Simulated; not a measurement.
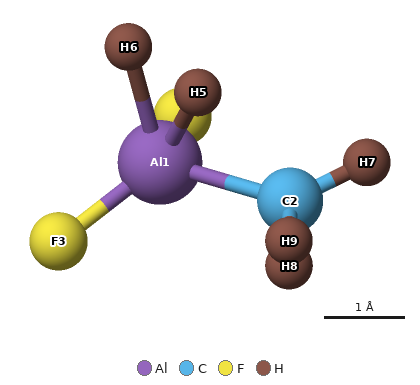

Fig. 1: The structure as given in the input (ball-and-stick view, seen at a tilt; atoms are numbered from 1 in the order of the input). Sticks mark near contacts. Bond lengths as drawn: Al–C 2.01 Å, Al–F 1.64 Å, Al–H 1.60 to 1.80 Å and C–H 1.09 to 1.13 Å.

**Geometry relaxation, with input and output: CH$_{5}$AlF$_{2}$**

CH$_{5}$AlF$_{2}$, computed with RKS PBE0-D4/def2-SVP.

The input holds or restrains some coordinates. Figures and captions count atoms from 1; the log counts them from 0 in places.

The input
```yaml
crystal:
  periodic: [false, false, false]
  atoms:
    - {symbol: Al, position_ang: [-0.645600, -0.053500, -0.680800]}
    - {symbol: C, position_ang: [0.930200, 0.223000, 0.539600]}
    - {symbol: F, position_ang: [-0.424300, -1.168600, -1.861200]}
    - {symbol: F, position_ang: [-1.489600, 1.302900, -1.046200]}
    - {symbol: H, position_ang: [-0.669500, -0.564100, 0.835400]}
    - {symbol: H, position_ang: [-1.659800, -0.895500, 0.545400]}
    - {symbol: H, position_ang: [0.994000, 1.002700, 1.296100]}
    - {symbol: H, position_ang: [1.303400, 0.699100, -0.410000]}
    - {symbol: H, position_ang: [1.661200, -0.546000, 0.781600]}
basis:
  gaussian: {orbitals: def2-SVP}
hamiltonian: {xc: pbe0, dispersion: d4}
relax: {f_tol: 0.04, max_steps: 150, escape_saddle: false, constraints: [{distance: [0, 5]}, {distance: [1, 4]}, {distance: [0, 1]}, {distance: [4, 5]}]}
```

Launched with:
```bash
dft run in.yaml --threads 4 --pin off --events-out ev --progress --plain --max-ram 9574MiB
```

What the program printed
```
Functional definition: PBE0
  name "PBE0"
  cite "Adamo & Barone, J. Chem. Phys. 110, 6158 (1999) doi:10.1063/1.478522"
  cite "Perdew, Burke & Ernzerhof, Phys. Rev. Lett. 77, 3865 (1996) doi:10.1103/PhysRevLett.77.3865"
  parent pbe
  parameter a = 0.25
  parameter kappa = 0.804
  parameter beta = 0.06672455060314922
  exchange = (1 - a)*pbe_x(kappa = kappa, mu = beta*pi^2/3) + a*exact_x
  correlation = pbe_c(beta = beta)
879 factors; integrals over basis functions are off by at most 3.6e-4 eV
mean field evaluation 1: about -13127.3165 eV, gradient 6.0e1 eV
mean field evaluation 2: about -13120.3766 eV, gradient 8.4e1 eV
mean field evaluation 4: about -13134.3515 eV, gradient 2.5e0 eV
mean field evaluation 8: about -13134.3818 eV, gradient 1.2e-2 eV
mean field -13134.38183266 eV, -482.6796295466 hartree, gradient 7.5e-5 eV, S^2 0.000000; 0 other end points of the search recorded, 0 dependent functions left out
the calculation of the forces begins
reference -13134.38186388 eV, -482.6796306940 hartree; 21, 21 occupied and 64, 64 virtual orbitals, 879 factors
relax step   1: F+E_penalty+E_count = -13134.49019090 eV  Δ(F+E_penalty+E_count) = +0.000e0 eV  max|allowed force component| = 9.386e-1 eV/Å  Δτ_max = 0.0000 Å  (23 SCF iters, accepted)
  distance Al 0 - H 5 held at 1.800314 Å   reaction = -2.6432e-1 eV/Å
  distance C 1 - H 4 held at 1.807226 Å   reaction = -3.4595e-1 eV/Å
  distance Al 0 - C 1 held at 2.012206 Å   reaction = +5.6145e-1 eV/Å
  distance H 4 - H 5 held at 1.083799 Å   reaction = +1.5461e0 eV/Å
these checks for a lower state are left out or cut short: starts, cluster_reference, orbital_swaps, neighbouring_geometries, increment
879 factors; integrals over basis functions are off by at most 3.7e-4 eV
mean field evaluation 16: about -13134.5323 eV, gradient 1.3e-1 eV
mean field -13134.53242477 eV, -482.6851637045 hartree, gradient 1.8e-5 eV, S^2 0.000000; 0 other end points of the search recorded, 0 dependent functions left out
the calculation of the forces begins
reference -13134.53245585 eV, -482.6851648467 hartree; 21, 21 occupied and 64, 64 virtual orbitals, 879 factors
relax step   2: F+E_penalty+E_count = -13134.64074247 eV  Δ(F+E_penalty+E_count) = -1.506e-1 eV  max|allowed force component| = 5.668e-1 eV/Å  Δτ_max = 0.1480 Å  (26 SCF iters, accepted)
  distance Al 0 - H 5 held at 1.800314 Å   reaction = -4.3687e-1 eV/Å
  distance C 1 - H 4 held at 1.807226 Å   reaction = -3.9948e-1 eV/Å
  distance Al 0 - C 1 held at 2.012206 Å   reaction = +5.0588e-1 eV/Å
  distance H 4 - H 5 held at 1.083799 Å   reaction = +1.8504e0 eV/Å
these checks for a lower state are left out or cut short: starts, cluster_reference, orbital_swaps, neighbouring_geometries, increment
879 factors; integrals over basis functions are off by at most 3.6e-4 eV
mean field -13134.57601201 eV, -482.6867655059 hartree, gradient 1.3e-5 eV, S^2 0.000000; 0 other end points of the search recorded, 0 dependent functions left out
the calculation of the forces begins
reference -13134.57604313 eV, -482.6867666497 hartree; 21, 21 occupied and 64, 64 virtual orbitals, 879 factors
relax step   3: F+E_penalty+E_count = -13134.68377729 eV  Δ(F+E_penalty+E_count) = -4.303e-2 eV  max|allowed force component| = 4.874e-1 eV/Å  Δτ_max = 0.1493 Å  (28 SCF iters, accepted)
  distance Al 0 - H 5 held at 1.800314 Å   reaction = -6.5448e-1 eV/Å
  distance C 1 - H 4 held at 1.807226 Å   reaction = -4.1416e-1 eV/Å
  distance Al 0 - C 1 held at 2.012206 Å   reaction = +3.1593e-1 eV/Å
  distance H 4 - H 5 held at 1.083799 Å   reaction = +2.3215e0 eV/Å
these checks for a lower state are left out or cut short: starts, cluster_reference, orbital_swaps, neighbouring_geometries, increment
879 factors; integrals over basis functions are off by at most 3.7e-4 eV
mean field evaluation 32: about -13134.5811 eV, gradient 2.2e-4 eV
mean field -13134.58110730 eV, -482.6869527544 hartree, gradient 1.3e-5 eV, S^2 0.000000; 0 other end points of the search recorded, 0 dependent functions left out
the calculation of the forces begins
reference -13134.58113839 eV, -482.6869538968 hartree; 21, 21 occupied and 64, 64 virtual orbitals, 879 factors
relax step   4: F+E_penalty+E_count = -13134.68882313 eV  Δ(F+E_penalty+E_count) = -5.046e-3 eV  max|allowed force component| = 3.709e-1 eV/Å  Δτ_max = 0.1042 Å  (26 SCF iters, accepted)
  distance Al 0 - H 5 held at 1.800314 Å   reaction = -9.0177e-1 eV/Å
  distance C 1 - H 4 held at 1.807226 Å   reaction = +9.6031e-2 eV/Å
  distance Al 0 - C 1 held at 2.012206 Å   reaction = +3.0039e-1 eV/Å
  distance H 4 - H 5 held at 1.083799 Å   reaction = +2.7685e0 eV/Å
these checks for a lower state are left out or cut short: starts, cluster_reference, orbital_swaps, neighbouring_geometries, increment
879 factors; integrals over basis functions are off by at most 3.6e-4 eV
mean field -13134.58973497 eV, -482.6872698154 hartree, gradient 8.9e-6 eV, S^2 0.000000; 0 other end points of the search recorded, 0 dependent functions left out
the calculation of the forces begins
reference -13134.58976611 eV, -482.6872709597 hartree; 21, 21 occupied and 64, 64 virtual orbitals, 879 factors
relax step   5: F+E_penalty+E_count = -13134.69734082 eV  Δ(F+E_penalty+E_count) = -8.518e-3 eV  max|allowed force component| = 1.616e-2 eV/Å  Δτ_max = 0.0208 Å  (27 SCF iters, accepted)
```

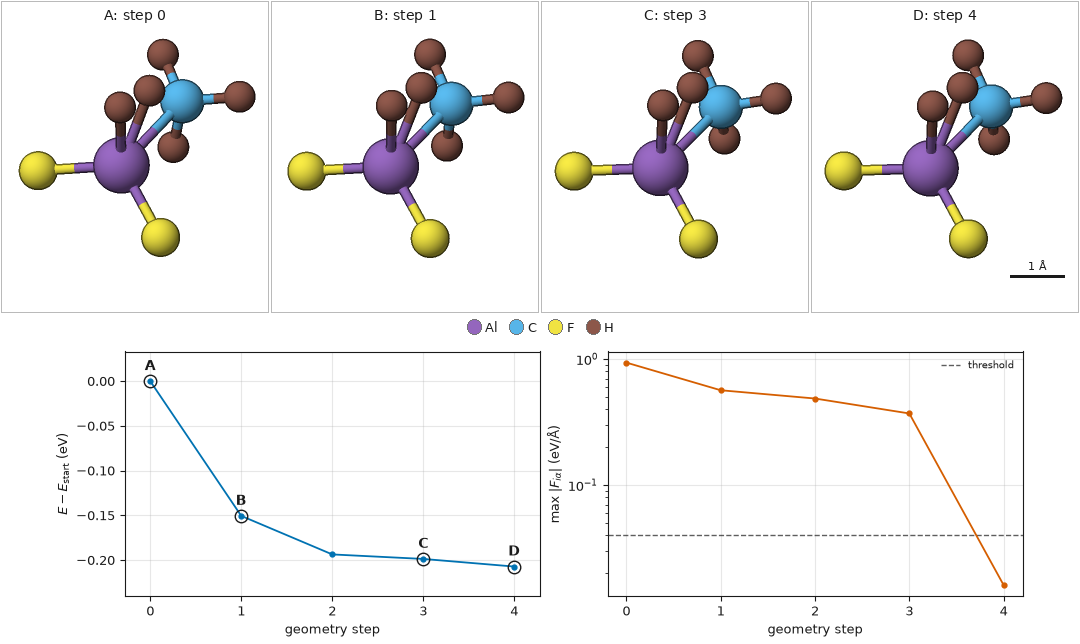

Fig. 2: Frames of the restrained relaxation (ball-and-stick view, seen at a tilt) above the curves, on which the letters mark them (the first geometry is step 0 here and step 1 in the log).

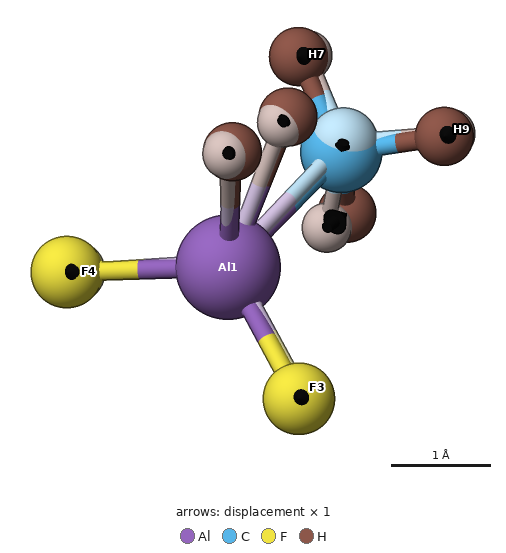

Fig. 3: Start (faint) and end (solid) with the displacements as black arrows, at true length (ball-and-stick view, seen at a tilt). The two geometries are laid on each other by the best rigid fit. The energy falls by 0.207 eV in 4 geometry steps. Largest force component: 0.94 eV/Å at the start, 0.016 eV/Å at the end. The largest move after the best rigid fit is that of H8, 0.38 Å. Largest moves by element: H 0.38 Å, F 0.14 Å, C 0.12 Å, Al 0.07 Å. Distances before and after: Al1–H5 1.600 → 1.712 Å, Al1–F3 1.639 → 1.663 Å, C2–H8 1.126 → 1.109 Å, C2–H7 1.088 → 1.101 Å. Among the angles that change: Al1–C2–H8 78.8° → 100.8°, Al1–C2–H7 124.5° → 116.6°, F3–Al1–H6 104.4° → 101.0°. (Atoms are counted from 1 in the order of the input.)

```
  distance Al 0 - H 5 held at 1.800314 Å   reaction = -7.7859e-1 eV/Å
  distance C 1 - H 4 held at 1.807226 Å   reaction = -1.8963e-1 eV/Å
  distance Al 0 - C 1 held at 2.012206 Å   reaction = +3.4481e-1 eV/Å
  distance H 4 - H 5 held at 1.083799 Å   reaction = +2.6745e0 eV/Å
879 factors; integrals over basis functions are off by at most 3.6e-4 eV
mean field -13134.58973497 eV, -482.6872698154 hartree, gradient 8.9e-6 eV, S^2 0.000000; 1 other end points of the search recorded, 0 dependent functions left out
the calculation of the forces begins
reference -13134.58976611 eV, -482.6872709597 hartree; 21, 21 occupied and 64, 64 virtual orbitals, 879 factors
Total energy: -13134.69737195 eV, -482.6912254017 hartree
Atom 0 at    -0.639750    -0.031097    -0.741559 Å, force     0.671058     0.404854    -0.351944 eV/Å
Atom 1 at     0.965758     0.273424     0.432573 Å, force    -0.110190     0.034449    -0.248304 eV/Å
Atom 2 at    -0.541726    -1.240807    -1.877766 Å, force    -0.005074     0.016158    -0.002043 eV/Å
Atom 3 at    -1.625052     1.272348    -1.048378 Å, force     0.006482    -0.010707    -0.011221 eV/Å
Atom 4 at    -0.579628    -0.543619     0.891143 Å, force    -2.590591    -0.862653    -0.771619 eV/Å
Atom 5 at    -1.563109    -0.859528     0.563141 Å, force     2.022035     0.415752     1.383272 eV/Å
Atom 6 at     0.830066     0.953896     1.287733 Å, force    -0.001063     0.007658     0.004090 eV/Å
Atom 7 at     1.642117     0.799201    -0.271299 Å, force     0.002117     0.001348    -0.001344 eV/Å
Atom 8 at     1.511322    -0.623817     0.764311 Å, force     0.005226    -0.006859    -0.000887 eV/Å
Dipole moment:     0.281268    -0.065794     0.567042 e Å
```

Trajectory as extended XYZ (Å, eV, eV/Å), 5 frames, from step=1 to step=5
```
9
Properties=species:S:1:pos:R:3:forces:R:3 step=1 energy=-13134.49019
Al   -0.6456   -0.0535   -0.6808    0.3556   0.2442  -0.2774
C     0.9302    0.2230    0.5396   -0.3334   0.1470  -0.8846
F    -0.4243   -1.1686   -1.8612    0.1539  -0.5050  -0.4798
F    -1.4896    1.3029   -1.0462   -0.3329   0.6226  -0.1080
H    -0.6695   -0.5641    0.8354   -1.5108  -0.8433   0.5816
H    -1.6598   -0.8955    0.5454    1.6070   0.4677   0.6840
H     0.9940    1.0027    1.2961   -0.3089   0.3078   0.2218
H     1.3034    0.6991   -0.4100    0.3345   0.0448   0.3026
H     1.6612   -0.5460    0.7816    0.0349  -0.4860  -0.0403
9
Properties=species:S:1:pos:R:3:forces:R:3 step=2 energy=-13134.64074
Al   -0.6606   -0.0534   -0.7008    0.6641   0.2963  -0.0317
C     0.9362    0.2427    0.4872    0.0715   0.2160  -0.5601
F    -0.4449   -1.1843   -1.8801    0.0037  -0.3353  -0.2626
F    -1.5191    1.3072   -1.0582   -0.2786   0.3193  -0.0466
H    -0.6291   -0.5651    0.8913   -1.8374  -0.6495  -0.4309
H    -1.6154   -0.8869    0.5778    1.6287   0.3890   0.9486
H     0.9045    0.9865    1.3002   -0.0687  -0.0498  -0.1067
H     1.4404    0.7518   -0.3913   -0.0786  -0.2212   0.5668
H     1.5881   -0.5986    0.7738   -0.1046   0.0353  -0.0768
9
Properties=species:S:1:pos:R:3:forces:R:3 step=3 energy=-13134.68378
Al   -0.6437   -0.0375   -0.7270    0.5882   0.3509  -0.2967
C     0.9555    0.2608    0.4574    0.2064   0.2446  -0.4670
F    -0.5089   -1.2247   -1.8814   -0.0043  -0.0084  -0.0054
F    -1.5919    1.2873   -1.0526   -0.0096   0.0045  -0.0009
H    -0.5988   -0.5524    0.8923   -2.3294  -0.7744  -0.6966
H    -1.5825   -0.8684    0.5651    1.8659   0.3939   1.2444
H     0.8557    0.9693    1.3021    0.0226  -0.1294  -0.1842
H     1.5716    0.7881   -0.3299   -0.2293  -0.2603   0.4874
H     1.5429   -0.6225    0.7738   -0.1104   0.1784  -0.0810
9
Properties=species:S:1:pos:R:3:forces:R:3 step=4 energy=-13134.68882
Al   -0.6547   -0.0405   -0.7327    0.8133   0.5212  -0.5142
C     0.9628    0.2758    0.4217   -0.3790  -0.2020   0.1124
F    -0.5300   -1.2321   -1.8832   -0.0592  -0.0550  -0.0034
F    -1.6122    1.2783   -1.0547   -0.0790  -0.0084   0.0124
H    -0.5778   -0.5434    0.8923   -2.5352  -0.8757  -0.6566
H    -1.5649   -0.8667    0.5826    2.0260   0.4449   1.2975
H     0.8254    0.9541    1.2768   -0.0114   0.0119   0.0723
H     1.6458    0.7960   -0.2571    0.2087   0.2126  -0.3709
H     1.5055   -0.6215    0.7543    0.0157  -0.0495   0.0506
9
Properties=species:S:1:pos:R:3:forces:R:3 step=5 energy=-13134.69734
Al   -0.6398   -0.0311   -0.7416    0.6711   0.4049  -0.3519
C     0.9658    0.2734    0.4326   -0.1102   0.0344  -0.2483
F    -0.5417   -1.2408   -1.8778   -0.0051   0.0162  -0.0020
F    -1.6251    1.2723   -1.0484    0.0065  -0.0107  -0.0112
H    -0.5796   -0.5436    0.8911   -2.5906  -0.8627  -0.7716
H    -1.5631   -0.8595    0.5631    2.0220   0.4158   1.3833
H     0.8301    0.9539    1.2877   -0.0011   0.0077   0.0041
H     1.6421    0.7992   -0.2713    0.0021   0.0013  -0.0013
H     1.5113   -0.6238    0.7643    0.0052  -0.0069  -0.0009
```

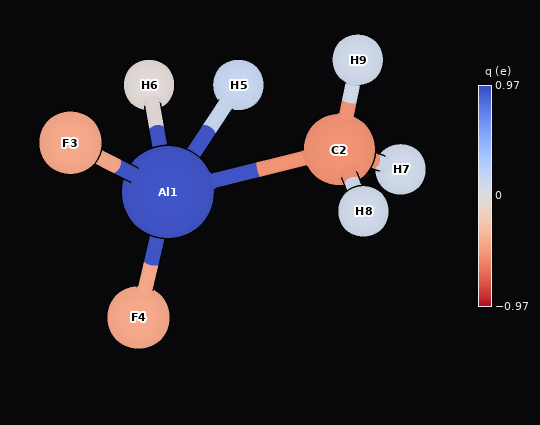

Fig. 4: Mulliken charges, as the colour of each atom (ball-and-stick view, seen at a tilt; atoms are numbered from 1 in the order of the input). By element: Al +0.93, C −0.51, F −0.41 and H −0.04 to +0.15 e.

Summary

| quantity | value |
| --- | --- |
| outcome | converged under the restraints of the input |
| total energy | −13134.6974 eV |
| mean-field energy | −13134.5898 eV |
| dispersion energy | −0.1076 eV |
| SCF solution under orbital rotations | stable |
| largest force (length of the vector) at the end, held atoms and coordinates included | 2.837 eV/Å |
| dipole moment | 3.06 D |
| hardware | 4 threads of Intel Xeon @ 2.50GHz, 180 GiB of memory available, shared host |
| wall time | 15 s (CPU time 42 s) |
| peak memory | 0.18 GiB |
